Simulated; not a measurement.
**Single-point calculation, with input and output: CsI (charge −0.25)**

System: CsI (4 atoms in the cell, total charge −0.25).
Method: DFT PBE, scalar-relativistic, plane waves, PAW, no spin polarisation.

The structure derives from a Materials Project entry. Figures and captions count atoms from 1; the log counts them from 0 in places.

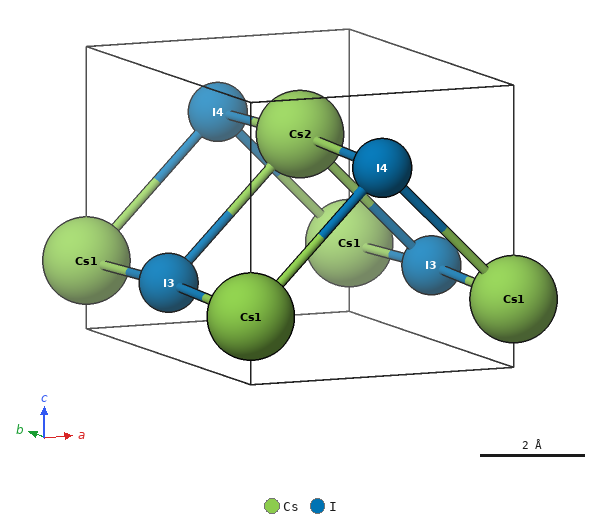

The structure (ball-and-stick view of the cell of the calculation, seen slightly off an axis; atoms are numbered from 1 in the order of the input).

**Input file**
```yaml
crystal:
  lattice:
    - [5.52541989, 0.0, 0.0]
    - [0.0, 7.83305334, 0.0]
    - [0.0, 0.0, 5.49136864]
  atoms:
    - { symbol: Cs, position: [0.0, 0.0, 0.24181587] }
    - { symbol: Cs, position: [0.5, 0.5, 0.75818413] }
    - { symbol: I, position: [0.0, 0.5, 0.26234625] }
    - { symbol: I, position: [0.5, 0.0, 0.73765375] }
total_charge: -0.25
basis:
  ecutwfc: 420
  fft_grid_basis: typed
kpoints:
  mp_grid: { grid: [6, 4, 6] }
hamiltonian:
  xc: pbe
  pseudopotentials: { kind: paw }
scf:
  occupations: { method: gaussian, width: 0.05 }
output:
  forces: true
  stress: true
  eigenvalues: true
  bader: true
  write_density: true
  volumetric_format: npy
```

Hardware: 1 thread of Arm Neoverse V1, 112 GiB of memory available, shared host.

Launch command:
```bash
dft run input.yaml --threads 1 --pin off --max-ram 2560MiB --backend cpu --events-out ev --progress --plain --runs-dir out
```

**Log**
```
Engine: dft, aarch64-unknown-linux-gnu
Pseudopotentials: kind: paw
Pseudopotential: Cs, paw, valence charge 9, recommended cutoff 420 eV (normal), Cs.paw
Pseudopotential: I, paw, valence charge 17, recommended cutoff 420 eV (normal), I.paw
Functional definition: PBE
  parameter kappa = 0.804
  parameter beta = 0.06672455060314922
  exchange = pbe_x(kappa = kappa, mu = beta*pi^2/3)
  correlation = pbe_c(beta = beta)
Crystal: 4 atoms, lattice volume = 237.671 Å³
Basis set: ecut = 420 eV, 4607 PW (Γ), exchange–correlation on 80×108×80 points (8 copies of the dense FFT grid, shifted against one another)
Bands: 32, of which v1, the nominal top of the filled ones, is band 26 counted from 1 (25 counted from 0)
Symmetry: 8 space group operations
Space group: Pmmn (ITA 59), of the structure as read, at distance tolerance 6.2e-5 Å
k-points: 48 of 144
Non-local potential: Cs, projectors of the file, l = 0: 3, l = 1: 2, l = 2: 2, l = 3: 2
Non-local potential: I, projectors of the file, l = 0: 2, l = 1: 2, l = 2: 2, l = 3: 2
PAW form: soft (Blöchl's): semilocal exchange-correlation on the pseudo side does not see the compensation charge
PAW one-centre angular grid: Cs, 194 points (default); XC on 64 Gauss nodes
PAW one-centre angular grid: I, 590 points (default); XC on 64 Gauss nodes
Initial density: superposition of atomic densities (neutral atoms scaled as one to the charged cell's electrons: chi_scale 0, normalization atom), corrected by the library's trained network
Initial wavefunctions: pseudopotential atomic-orbital guess
Functional: x = pbe(κ = 0.804, μ = 0.2195149727645171), c = pbe(β = 0.06672455060314922)
SCF iter   1: F=—  HF=-26372.204851 eV  |F-HF|=—  |Δ(HF+E_count)|=         —  Δρ=7.77e-3  dr2=2.87e-1  ethr=1.77e-3  ⟨swp⟩=11.3  Hψ=8207  notcnv=0
preconditioner: auto → LDOS  [metal: Δε(μ)=0.040 eV  Ē_g=9.309 eV  σ=0.050 eV  W_gap=0.43  n_scr=36 (ndim 8)  ℏωp=11.9 eV  f_vac=0.191  D(μ)=1.63/eV (n_scr^D=2)  β→1.0]
SCF iter   2: F=—  HF=-26372.130831 eV  |F-HF|=—  |Δ(HF+E_count)|=   7.40e-2  Δρ=5.01e-3  dr2=9.19e-2  ethr=5.50e-4  ⟨swp⟩=3.5  Hψ=3637  notcnv=0  defer=73
SCF iter   3: F=—  HF=-26372.098058 eV  |F-HF|=—  |Δ(HF+E_count)|=   3.28e-2  Δρ=3.98e-4  dr2=7.77e-4  ethr=1.76e-4  ⟨swp⟩=3.0  Hψ=3100  notcnv=0  defer=73
SCF iter   4: F=—  HF=-26372.099428 eV  |F-HF|=—  |Δ(HF+E_count)|=   1.37e-3  Δρ=1.23e-4  dr2=5.17e-5  ethr=1.49e-6  ⟨swp⟩=2.2  Hψ=2959  notcnv=0  defer=73
SCF iter   5: F=—  HF=-26372.099586 eV  |F-HF|=—  |Δ(HF+E_count)|=   1.58e-4  Δρ=3.31e-5  dr2=3.31e-6  ethr=9.89e-8  ⟨swp⟩=2.2  Hψ=2814  notcnv=0  defer=73
SCF iter   6: F=—  HF=-26372.099596 eV  |F-HF|=—  |Δ(HF+E_count)|=   9.72e-6  Δρ=2.94e-5  dr2=2.27e-6  ethr=6.33e-9  ⟨swp⟩=2.2  Hψ=2741  notcnv=0  defer=73
SCF iter   7: F=-26372.099596 eV  HF=-26372.099596 eV  |F-HF|=7.92e-8  |Δ(HF+E_count)|=   1.78e-7  Δρ=2.67e-6  dr2=2.48e-8  ethr=1.91e-10  ⟨swp⟩=12.0  Hψ=9101  notcnv=0
SCF 1 converged in 7 iterations: F = -26372.099596 eV  dr2 = 2.48e-8
  greatest PAW one-centre occupation: 0.999 electrons in one spin orbital (limit 2), on the I atom at site 3 (counted from 0), in its partial waves of l = 2
SCF converged after 7 iterations
Free energy (F): -26372.099596 eV
Harris-Foulkes:  -26372.099596 eV  (|F-HF|=7.92e-8)
Internal energy: -26372.097678 eV  (E = F + TS)
E sigma→0 (E₀):  -26372.098637 eV
Entropy (-TS):   -0.001918 eV (-0.479 meV/atom)
Fermi energy:    6.247748 eV
--- Per-component energies (eV) ---
  E_band       = -963.744460
  E_kinetic    = 664.118656
  E_local      = -5475.337355  (includes V_loc(G=0)·N_el)
  E_nonlocal   = -120.163101
  E_hartree    = 2678.612309
  E_xc         = -606.938574
  E_vxc        = -512.827544  (∫ρ·V_xc dr)
  E_paw        = -19767.190325  (= ΣΔE_a)
  E_vpaw       = -876.759495  (= ΣTr[D̂ρ^β])
  E_aug_tail   = -0.000024  (compensation charges beyond the density's cutoff)
  E_ewald      = -3745.199263
  E_smearing   = -0.001918  (= −TS)
  E_closure    = 0.000000  (closes the sum)
  E_deformation_potential = -2.269249  (in the stress; not in F)
  Σ components = -26372.099596   (vs F -26372.099596, Δ=0.00e0)
--- Forces (eV/Å), atoms counted from 1 ---
  atom   1  Cs     0.00000000     0.00000000    -0.00728322
  atom   2  Cs     0.00000000     0.00000000     0.00728322
  atom   3  I      0.00000000     0.00000000    -0.02820670
  atom   4  I      0.00000000     0.00000000     0.02820670
  max |Σ_I F_I| component: 0.00e0 eV/Å
--- Stress (GPa, compression-positive) ---
        0.125118       0.000000       0.000000
        0.000000       0.041065       0.000000
        0.000000       0.000000       0.140959
  P = ⅓ Tr σ = 0.1024 GPa (1.024 kbar)
--- Band table (eV; the first three rows and the last of 48) ---
  k-point 0: bands = ["-40.8009", "-40.8009", "-40.8004", "-40.8004", "-40.7991", "-40.7991", "-40.7988", "-40.7988", "-40.7985", "-40.7985", "-18.1707", "-18.1611", "-8.4428", "-8.4111", "-5.1337", "-5.0379", "-5.0352", "-4.9731", "-4.9723", "-4.9712", "1.4361", "1.6458", "1.6552", "1.7416", "1.7441", "1.7491", "5.5456", "6.1498", "7.3592", "7.3728", "7.4159", "7.5814"]
  k-point 1: bands = ["-40.8009", "-40.8009", "-40.8004", "-40.8004", "-40.7991", "-40.7991", "-40.7988", "-40.7988", "-40.7985", "-40.7985", "-18.1693", "-18.1610", "-8.4494", "-8.4216", "-5.1207", "-5.0264", "-5.0177", "-4.9798", "-4.9700", "-4.9623", "1.4507", "1.5052", "1.5642", "1.5836", "1.6643", "1.7198", "5.9014", "6.4428", "7.3030", "7.4903", "7.6431", "7.9936"]
  k-point 2: bands = ["-40.8009", "-40.8009", "-40.8004", "-40.8004", "-40.7991", "-40.7991", "-40.7988", "-40.7988", "-40.7985", "-40.7985", "-18.1662", "-18.1614", "-8.4614", "-8.4436", "-5.0868", "-5.0048", "-4.9998", "-4.9787", "-4.9668", "-4.9450", "1.2353", "1.2530", "1.4665", "1.4929", "1.5124", "1.6620", "6.6642", "7.1728", "7.2267", "7.8375", "7.9773", "8.3802"]
  k-point 47: bands = ["-40.8009", "-40.8009", "-40.8004", "-40.8004", "-40.7991", "-40.7991", "-40.7988", "-40.7988", "-40.7985", "-40.7985", "-18.1608", "-18.1608", "-8.4304", "-8.4304", "-5.0899", "-5.0899", "-5.0864", "-5.0864", "-4.9573", "-4.9573", "1.3312", "1.3312", "1.5219", "1.5219", "1.5284", "1.5284", "7.3425", "7.3425", "7.3464", "7.3464", "8.4377", "8.4377"]
--- Bader charges: 4 sites ---
  site symbol  charge [e]  shift [e]
     0     Cs      0.7564     0.0000
     1     Cs      0.7564     0.0000
     2      I     -0.8814     0.0000
     3      I     -0.8814     0.0000
  estimated error of the sums over rays = 1.3e-4 e
```

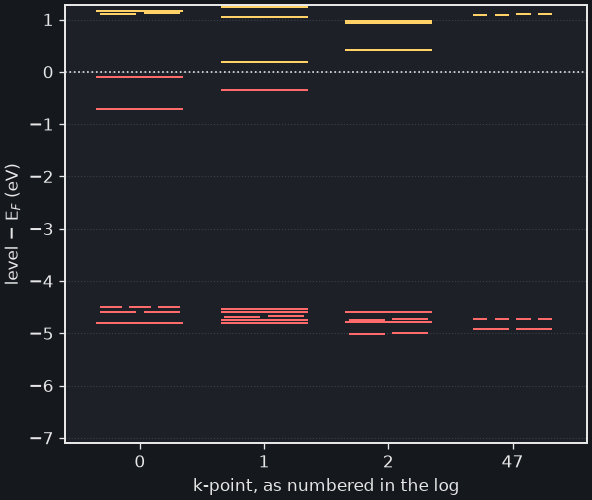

Kohn–Sham levels near the Fermi level (dotted) at the few k-points that the log prints; levels within 0.02 eV of each other stand side by side. The system is metallic on the full mesh.

**Summary**

- outcome: converged
- space group (tolerance 0.01 Å): Pmmn (59)
- electrons treated: 52.250
- free energy: −26372.0996 eV
- Fermi energy: 6.248 eV
- gap on the k-point mesh: none (metallic)
- pressure: 0.10 GPa
- largest force (length of the vector): 0.028 eV/Å
- wall time: 46 s
- peak memory: 0.58 GiB
